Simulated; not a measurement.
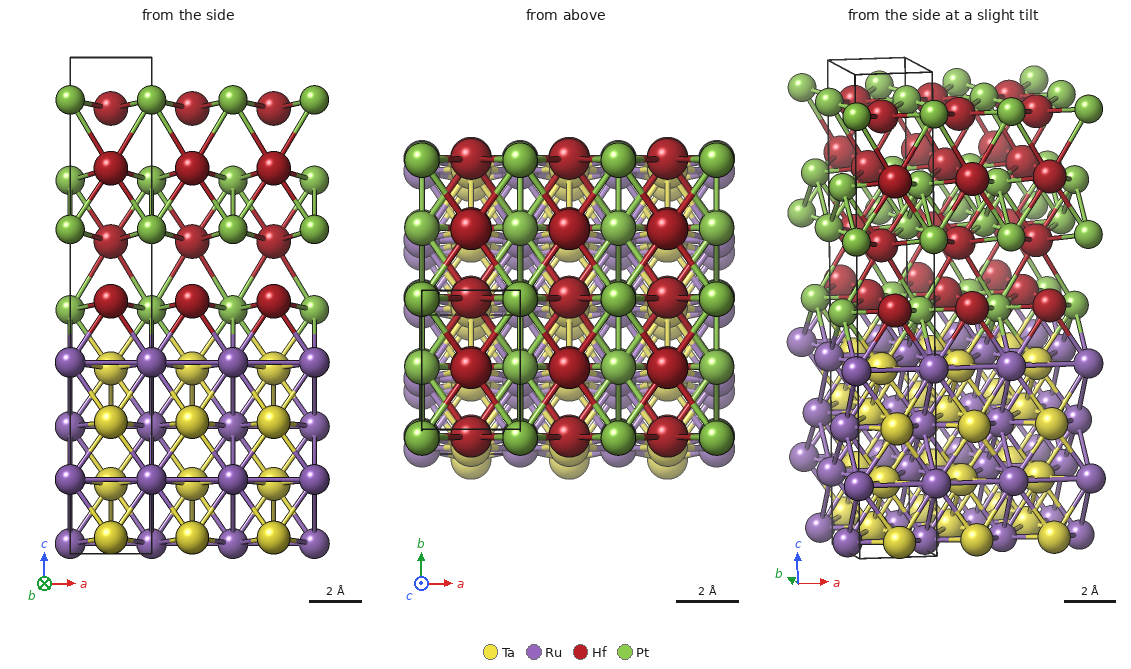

A ball-and-stick picture of a periodic stack of two materials, seen from the side, from above and from the side at a slight tilt; the box is the simulation cell in a reduced setting, and 3×2 cells are drawn in the plane (a layer on the cell's face shows at both ends).

**What is joined to what, and on which faces?**

TaRu (1 1 0) (Pm-3m, 8 atoms) and HfPt (1 1 0) (Pm-3m, 8 atoms).

**Give the in-plane cell and the period of the stack.**

The in-plane vectors are 3.17 and 4.49 Å long, those of TaRu, to which HfPt is strained; the stack repeats after 19.3 Å.

The atoms and the stacking vector were relaxed with DFT PBE, scalar-relativistic, plane waves, PAW, the in-plane cell held. The two parents, named as they started, are listed structures, not always the stable forms, and thin layers can change their stacking on relaxation.

Cost: the PBE cell relaxation behind this (16 atoms in its input) took 12 min on 2 threads of AMD EPYC 9R45 (Zen 5), with a peak memory of 2.3 GiB. The host was shared with other jobs. The program was a development build.
